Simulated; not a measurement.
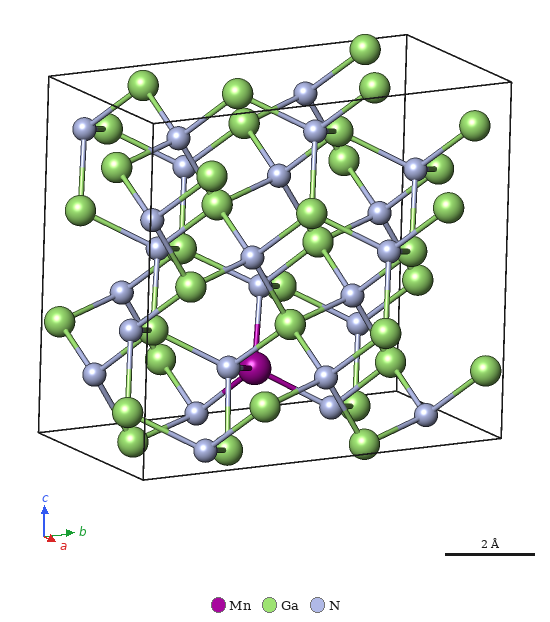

The input geometry (ball-and-stick view of the cell of the calculation, seen slightly off an axis).

**Run report: MnGa23N24 (charge −1), geometry relaxation (part 1 of 4)**

MnGa23N24 (defect cell, 48 atoms in the cell, total charge −1), computed with DFT PBE, scalar-relativistic, plane waves, PAW, spin-polarised.

The structure derives from an entry of the Crystallography Open Database.

**The program's output**
```
Engine: dft, x86_64-unknown-linux-gnu
Pseudopotentials: kind: paw
Pseudopotential: Mn, paw, valence charge 15, recommended cutoff 420 eV (normal), Mn.paw
Pseudopotential: Ga, paw, valence charge 13, recommended cutoff 420 eV (normal), Ga.paw
Pseudopotential: N, paw, valence charge 5, recommended cutoff 420 eV (normal), N.paw
Functional definition: PBE
  parameter kappa = 0.804
  parameter beta = 0.06672455060314922
  exchange = pbe_x(kappa = kappa, mu = beta*pi^2/3)
  correlation = pbe_c(beta = beta)
Crystal: 48 atoms, lattice volume = 564.394 Å³
Basis set: ecut = 420 eV, 11057 PW (Γ), exchange–correlation on 120×120×120 points (8 copies of the dense FFT grid, shifted against one another)
Bands: 268, of which v1, the nominal top of the filled ones, is band 218 counted from 1 (217 counted from 0)
Symmetry: 1 space group operations
Space group: P1 (ITA 1), of the structure as read, at distance tolerance 8.3e-5 Å
Magnetic group: BNS 1.1 (UNI 1), of the structure as read, at distance tolerance 8.3e-5 Å
k-points: 4 of 8 (time reversal used)
Non-local potential: Mn, projectors of the file, l = 0: 3, l = 1: 2, l = 2: 3, l = 3: 1
Non-local potential: Ga, projectors of the file, l = 0: 2, l = 1: 2, l = 2: 3, l = 3: 1
Non-local potential: N, projectors of the file, l = 0: 2, l = 1: 2, l = 2: 1
PAW form: soft (Blöchl's): semilocal exchange-correlation on the pseudo side does not see the compensation charge
PAW one-centre angular grid: Mn, 590 points (default); XC on 64 Gauss nodes
PAW one-centre angular grid: Ga, 590 points (default); XC on 64 Gauss nodes
PAW one-centre angular grid: N, 110 points (default); XC on 64 Gauss nodes
Initial density: superposition of atomic densities (chi_scale 0.1, normalization cell, long waves kept (reshape's long-wave potential 0.15 eV rms))
Starting moments: Σ|m| = 4 μB on 1 of 48 sites
Initial wavefunctions: pseudopotential atomic-orbital guess
Functional: x = pbe(κ = 0.804, μ = 0.2195149727645171), c = pbe(β = 0.06672455060314922)
SCF iter   1: F=—  HF=-100147.166794 eV  |F-HF|=—  |Δ(HF+E_count)|=         —  Δρ=5.47e-2 (↑5.47e-2 ↓4.70e-2)  dr2=6.23e1  dr2_m=8.50e-1  M=5.000 μB ∫|m|=5.001 μB  β_m=0.30  ethr=3.10e-3  ⟨swp⟩=5.8  Hψ=7124  notcnv=0  defer=30
Mixer restart at iter 1: flushing history
preconditioner: auto → Resta (q_TF=auto, 2.612 Å⁻¹)  ε∞=5.0  [insulator: Δε(μ)=1.608 eV  Ē_g=16.108 eV  σ=0.010 eV  W_gap=1.00  n_scr=166 (ndim 8)  ℏωp=32.3 eV  f_vac=0.000  D(μ)=0.00/eV (n_scr^D=0)  ε∞_Penn≈5.0]
spin=Collinear: Resta preconditioning applied to the charge; magnetization (m = ρ↑ − ρ↓) channel mixes plain (no charge-response kernel on spin).
SCF iter   2: F=—  HF=-100136.613329 eV  |F-HF|=—  |Δ(HF+E_count)|=    1.06e1  Δρ=2.98e-2 (↑2.98e-2 ↓2.74e-2)  dr2=1.89e1  dr2_m=1.96e-1  M=5.000 μB ∫|m|=5.004 μB  β_m=0.46  ethr=3.10e-3  ⟨swp⟩=2.5  Hψ=4268  notcnv=0  defer=360
SCF iter   3: F=—  HF=-100133.244805 eV  |F-HF|=—  |Δ(HF+E_count)|=    3.37e0  Δρ=1.07e-2 (↑1.05e-2 ↓1.07e-2)  dr2=1.72e0  dr2_m=5.56e-3  M=5.000 μB ∫|m|=5.016 μB  β_m=0.69  ethr=3.10e-3  ⟨swp⟩=2.9  Hψ=2861  notcnv=0  defer=357
SCF iter   4: F=—  HF=-100133.109512 eV  |F-HF|=—  |Δ(HF+E_count)|=   1.35e-1  Δρ=3.03e-3 (↑3.03e-3 ↓2.41e-3)  dr2=1.49e-1  dr2_m=2.86e-3  M=5.000 μB ∫|m|=5.033 μB  β_m=0.63  ethr=3.94e-4  ⟨swp⟩=3.2  Hψ=3858  notcnv=0  defer=344
SCF iter   5: F=—  HF=-100133.100596 eV  |F-HF|=—  |Δ(HF+E_count)|=         —  Δρ=1.12e-3 (↑1.12e-3 ↓1.12e-3)  dr2=2.31e-2  dr2_m=2.22e-4  M=5.000 μB ∫|m|=5.035 μB  β_m=0.63  ethr=3.42e-5  ⟨swp⟩=2.5  Hψ=4140  notcnv=0  defer=344
Mixer restart at iter 5: flushing history
SCF iter   6: F=—  HF=-100133.113323 eV  |F-HF|=—  |Δ(HF+E_count)|=   1.27e-2  Δρ=6.63e-4 (↑6.43e-4 ↓6.63e-4)  dr2=1.03e-2  dr2_m=6.21e-5  M=5.000 μB ∫|m|=5.036 μB  β_m=0.81  ethr=5.30e-6  ⟨swp⟩=3.0  Hψ=3930  notcnv=0  defer=344
SCF iter   7: F=—  HF=-100133.122952 eV  |F-HF|=—  |Δ(HF+E_count)|=   9.63e-3  Δρ=8.75e-4 (↑8.75e-4 ↓3.74e-4)  dr2=5.74e-3  dr2_m=5.42e-4  M=5.000 μB ∫|m|=5.037 μB  β_m=0.64  ethr=2.36e-6  ⟨swp⟩=2.5  Hψ=3976  notcnv=0  defer=344
SCF iter   8: F=—  HF=-100133.121631 eV  |F-HF|=—  |Δ(HF+E_count)|=   1.32e-3  Δρ=1.02e-4 (↑1.02e-4 ↓7.75e-5)  dr2=1.69e-4  dr2_m=3.20e-6  M=5.000 μB ∫|m|=5.038 μB  β_m=0.80  ethr=1.32e-6  ⟨swp⟩=2.5  Hψ=3969  notcnv=0  defer=344
SCF iter   9: F=—  HF=-100133.121872 eV  |F-HF|=—  |Δ(HF+E_count)|=   2.41e-4  Δρ=8.22e-5 (↑8.22e-5 ↓4.57e-5)  dr2=1.00e-4  dr2_m=2.36e-6  M=5.000 μB ∫|m|=5.037 μB  β_m=0.76  ethr=3.90e-8  ⟨swp⟩=2.0  Hψ=4030  notcnv=0  defer=344
SCF iter  10: F=—  HF=-100133.121880 eV  |F-HF|=—  |Δ(HF+E_count)|=   8.34e-6  Δρ=5.05e-5 (↑5.05e-5 ↓1.36e-5)  dr2=1.14e-5  dr2_m=3.05e-6  M=5.000 μB ∫|m|=5.037 μB  β_m=0.81  ethr=2.31e-8  ⟨swp⟩=2.0  Hψ=3920  notcnv=0  defer=344
SCF iter  11: F=-100133.121879 eV  HF=-100133.121883 eV  |F-HF|=3.41e-6  |Δ(HF+E_count)|=   2.65e-6  Δρ=2.14e-5 (↑2.14e-5 ↓8.86e-6)  dr2=4.50e-6  dr2_m=2.78e-7  M=5.000 μB ∫|m|=5.038 μB  ethr=2.63e-9  ⟨swp⟩=14.0  Hψ=18522  notcnv=0
SCF 1 converged in 11 iterations: F = -100133.121879 eV  dr2 = 4.50e-6
  greatest PAW one-centre occupation: 1.003 electrons in one spin orbital (limit 2), on the Mn atom at site 0 (counted from 0), in its partial waves of l = 1
relax step   1: F+E_penalty+E_count = -100133.12187924 eV  Δ(F+E_penalty+E_count) = +0.000e0 eV  max|allowed force component| = 1.842e0 eV/Å  Δτ_max = 0.0000 Å  (11 SCF iters, dr2 threshold 1.56e-5 eV, accepted)
Initial density: handed on by an earlier stage of this run
Starting moments: Σ|m| = 4 μB on 1 of 48 sites; this step starts from the density that it was given
Initial wavefunctions: those handed on with the density
iter 1 solved again at ethr=1.25e-5 eV; its pass at ethr=3.10e-3 eV (dr2=5.42e-2 eV) is discarded
SCF iter   1: F=—  HF=-100133.438833 eV  |F-HF|=—  |Δ(HF+E_count)|=         —  Δρ=2.76e-3 (↑2.76e-3 ↓1.98e-3)  dr2=5.61e-2  dr2_m=7.73e-3  M=5.000 μB ∫|m|=5.032 μB  β_m=0.65  ethr=1.25e-5  ⟨swp⟩=2.0  Hψ=5476  notcnv=0  defer=344
preconditioner: auto → Resta (q_TF=auto, 2.612 Å⁻¹)  ε∞=5.0  [insulator: Δε(μ)=1.275 eV  Ē_g=16.175 eV  σ=0.010 eV  W_gap=1.00  n_scr=166 (ndim 8)  ℏωp=32.3 eV  f_vac=0.009  D(μ)=0.00/eV (n_scr^D=0)  ε∞_Penn≈5.0]
spin=Collinear: Resta preconditioning applied to the charge; magnetization (m = ρ↑ − ρ↓) channel mixes plain (no charge-response kernel on spin).
SCF iter   2: F=—  HF=-100133.426980 eV  |F-HF|=—  |Δ(HF+E_count)|=   1.19e-2  Δρ=8.94e-4 (↑8.87e-4 ↓8.94e-4)  dr2=1.32e-2  dr2_m=2.53e-4  M=5.000 μB ∫|m|=5.031 μB  β_m=0.48  ethr=1.25e-5  ⟨swp⟩=2.5  Hψ=3977  notcnv=0  defer=344
SCF iter   3: F=—  HF=-100133.429951 eV  |F-HF|=—  |Δ(HF+E_count)|=   2.97e-3  Δρ=5.60e-4 (↑4.61e-4 ↓5.60e-4)  dr2=3.69e-3  dr2_m=3.27e-4  M=5.000 μB ∫|m|=5.031 μB  β_m=0.65  ethr=3.03e-6  ⟨swp⟩=2.5  Hψ=3971  notcnv=0  defer=344
SCF iter   4: F=—  HF=-100133.433124 eV  |F-HF|=—  |Δ(HF+E_count)|=   3.17e-3  Δρ=2.93e-4 (↑2.02e-4 ↓2.93e-4)  dr2=1.28e-3  dr2_m=1.03e-4  M=5.000 μB ∫|m|=5.031 μB  β_m=0.83  ethr=8.49e-7  ⟨swp⟩=2.0  Hψ=4092  notcnv=0  defer=344
SCF iter   5: F=—  HF=-100133.433963 eV  |F-HF|=—  |Δ(HF+E_count)|=   8.39e-4  Δρ=1.09e-4 (↑1.02e-4 ↓1.09e-4)  dr2=2.28e-4  dr2_m=6.56e-6  M=5.000 μB ∫|m|=5.031 μB  β_m=0.74  ethr=2.95e-7  ⟨swp⟩=2.0  Hψ=3940  notcnv=0  defer=344
SCF iter   6: F=—  HF=-100133.433874 eV  |F-HF|=—  |Δ(HF+E_count)|=   8.93e-5  Δρ=6.86e-5 (↑6.86e-5 ↓2.73e-5)  dr2=3.01e-5  dr2_m=3.28e-6  M=5.000 μB ∫|m|=5.031 μB  β_m=0.78  ethr=5.25e-8  ⟨swp⟩=2.0  Hψ=3917  notcnv=0  defer=344
SCF iter   7: F=-100133.433885 eV  HF=-100133.433908 eV  |F-HF|=2.28e-5  |Δ(HF+E_count)|=   3.44e-5  Δρ=3.18e-5 (↑3.16e-5 ↓3.18e-5)  dr2=2.63e-5  dr2_m=2.17e-7  M=5.000 μB ∫|m|=5.031 μB  ethr=6.93e-9  ⟨swp⟩=13.5  Hψ=17771  notcnv=0
SCF 2 converged in 7 iterations: F = -100133.433885 eV  dr2 = 2.63e-5
[... from here on the iterations of each SCF are left out, up to the last one ...]
relax step   2: F+E_penalty+E_count = -100133.43388537 eV  Δ(F+E_penalty+E_count) = -3.120e-1 eV  max|allowed force component| = 1.003e0 eV/Å  Δτ_max = 0.0711 Å  (7 SCF iters, dr2 threshold 1.00e-4 eV, accepted)
preconditioner: auto → Resta (q_TF=auto, 2.612 Å⁻¹)  ε∞=5.0  [insulator: Δε(μ)=1.729 eV  Ē_g=16.173 eV  σ=0.010 eV  W_gap=1.00  n_scr=166 (ndim 8)  ℏωp=32.3 eV  f_vac=0.009  D(μ)=0.00/eV (n_scr^D=0)  ε∞_Penn≈5.0]
spin=Collinear: Resta preconditioning applied to the charge; magnetization (m = ρ↑ − ρ↓) channel mixes plain (no charge-response kernel on spin).
SCF 3 converged in 7 iterations: F = -100133.548412 eV  dr2 = 1.70e-5
relax step   3: F+E_penalty+E_count = -100133.54841156 eV  Δ(F+E_penalty+E_count) = -1.145e-1 eV  max|allowed force component| = 1.816e-1 eV/Å  Δτ_max = 0.0828 Å  (7 SCF iters, dr2 threshold 6.28e-5 eV, accepted)
preconditioner: auto → Resta (q_TF=auto, 2.612 Å⁻¹)  ε∞=5.0  [insulator: Δε(μ)=1.528 eV  Ē_g=16.179 eV  σ=0.010 eV  W_gap=1.00  n_scr=166 (ndim 8)  ℏωp=32.3 eV  f_vac=0.009  D(μ)=0.00/eV (n_scr^D=0)  ε∞_Penn≈5.0]
spin=Collinear: Resta preconditioning applied to the charge; magnetization (m = ρ↑ − ρ↓) channel mixes plain (no charge-response kernel on spin).
SCF 4 converged in 7 iterations: F = -100133.552791 eV  dr2 = 3.71e-7
relax step   4: F+E_penalty+E_count = -100133.55279099 eV  Δ(F+E_penalty+E_count) = -4.379e-3 eV  max|allowed force component| = 7.146e-3 eV/Å  Δτ_max = 0.0172 Å  (7 SCF iters, dr2 threshold 2.06e-6 eV, accepted)
iter 1 solved again at ethr=1.30e-11 eV; its pass at ethr=3.10e-3 eV (dr2=5.64e-8 eV) is discarded
SCF iter   1: F=—  HF=-100133.552791 eV  |F-HF|=—  |Δ(HF+E_count)|=         —  Δρ=2.02e-6 (↑1.46e-6 ↓2.02e-6)  dr2=5.64e-8  dr2_m=1.38e-9  M=5.000 μB ∫|m|=5.028 μB  β_m=0.65  ethr=1.30e-11  ⟨swp⟩=1.9  Hψ=5015  notcnv=0
preconditioner: auto → Resta (q_TF=auto, 2.612 Å⁻¹)  ε∞=5.0  [insulator: Δε(μ)=1.549 eV  Ē_g=16.178 eV  σ=0.010 eV  W_gap=1.00  n_scr=166 (ndim 8)  ℏωp=32.3 eV  f_vac=0.009  D(μ)=0.00/eV (n_scr^D=0)  ε∞_Penn≈5.0]
spin=Collinear: Resta preconditioning applied to the charge; magnetization (m = ρ↑ − ρ↓) channel mixes plain (no charge-response kernel on spin).
SCF iter   2: F=—  HF=-100133.552791 eV  |F-HF|=—  |Δ(HF+E_count)|=   6.36e-8  Δρ=1.26e-6 (↑7.89e-7 ↓1.26e-6)  dr2=1.53e-8  dr2_m=2.89e-9  M=5.000 μB ∫|m|=5.028 μB  β_m=0.54  ethr=1.30e-11  ⟨swp⟩=2.0  Hψ=3884  notcnv=0
SCF iter   3: F=-100133.552791 eV  HF=-100133.552791 eV  |F-HF|=6.59e-8  |Δ(HF+E_count)|=   4.89e-8  Δρ=2.18e-6 (↑9.03e-7 ↓2.18e-6)  dr2=7.69e-8  dr2_m=2.94e-9  M=5.000 μB ∫|m|=5.028 μB  ethr=3.51e-12  ⟨swp⟩=4.1  Hψ=11278  notcnv=0
SCF 5 converged in 3 iterations: F = -100133.552791 eV  dr2 = 7.69e-8
relax step   5: F+E_penalty+E_count = -100133.55279119 eV  Δ(F+E_penalty+E_count) = -2.061e-7 eV  max|allowed force component| = 7.164e-3 eV/Å  Δτ_max = 0.0000 Å  (3 SCF iters, accepted)
```

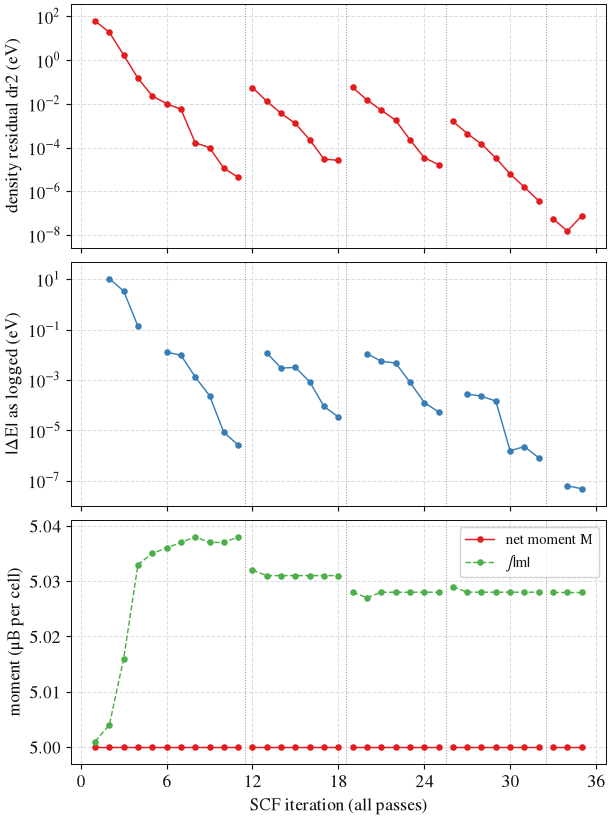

Convergence of the self-consistent field: density residual dr2, size of the energy change and magnetic moment against the SCF iteration. The dotted lines part the SCF passes of the relaxation: geometry steps, rejected trials and re-solves on a re-selected basis. The 5 passes take 3 to 11 iterations each, 35 in all. The net moment stays at 5.0 μB per cell.

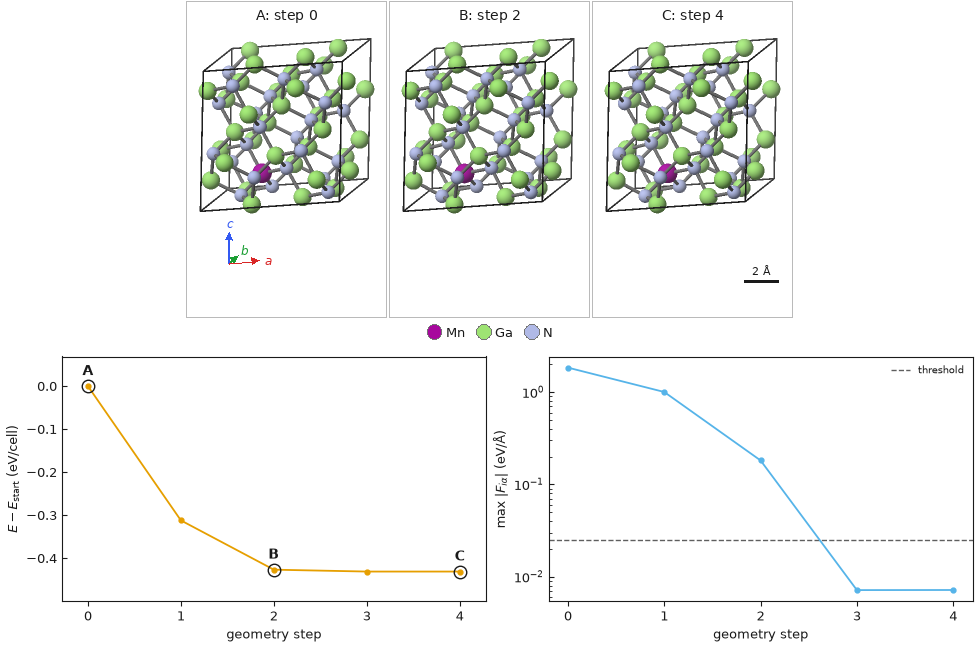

Frames of the relaxation (ball-and-stick view of the cell of the calculation, seen slightly off an axis) above the curves, on which the letters mark them (the first geometry is step 0 here and step 1 in the log).

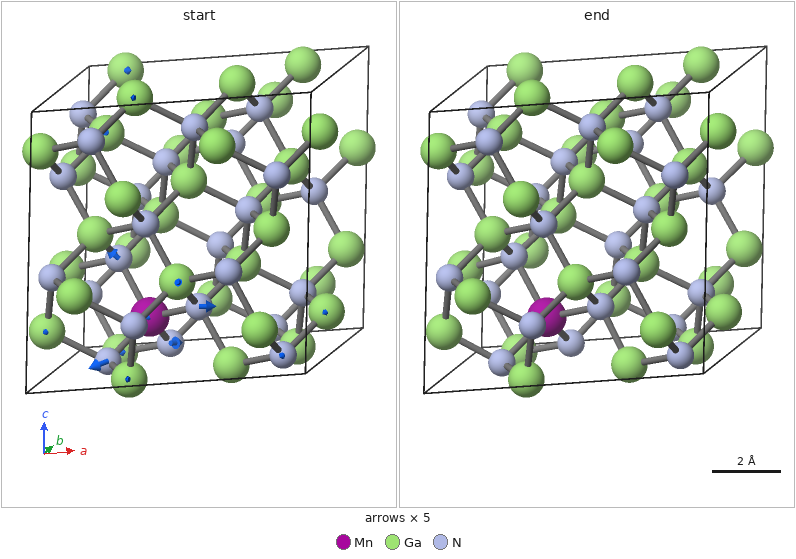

Before (left) and after (right) the relaxation, at one scale (ball-and-stick view of the cell of the calculation, seen slightly off an axis). The blue arrows give the displacements, magnified 5 times. After 4 geometry steps the energy has fallen by 0.431 eV per cell of the calculation. Largest force component: 1.8 eV/Å at the start, 0.0072 eV/Å at the end. The largest move is that of N26, 0.14 Å. By element the largest moves are N 0.14 Å, Ga 0.04 Å, Mn 0.03 Å. The lattice vectors keep their values. Distances before and after: Mn1–N26 1.958 → 2.059 Å, Mn1–N37 1.971 → 2.066 Å, Mn1–N47 1.982 → 2.066 Å, Ga5–N47 1.994 → 1.927 Å. Among the angles that change: Mn1–N40–Ga4 111.6° → 107.0°, N37–Mn1–N40 113.6° → 109.3°, N25–Ga23–N47 108.0° → 111.6°. (Atoms are counted from 1 in the order of the input.)

```
SCF converged after 3 iterations
Magnetization: 5.0000 μB (220.0000 up, 215.0000 down)
Absolute magnetization: 5.0286 μB (∫|ρ↑−ρ↓|, with the PAW one-centre terms)
Spin contamination: 0.0136 ħ² per cell (⟨S²⟩ above its minimum at these occupations)
```

Cost: a run of the PBE relaxation behind this (48 atoms in its input) took 2.6 min of wall time on 8 threads of AMD EPYC 7R13 (Zen 3), with a peak memory of 5.6 GiB. Launch command: `dft run input.yaml --threads 8 --pin off --max-ram 22528MiB --backend cpu --events-out ev --progress --plain --runs-dir out`. The host was shared with other jobs. The program was a development build.
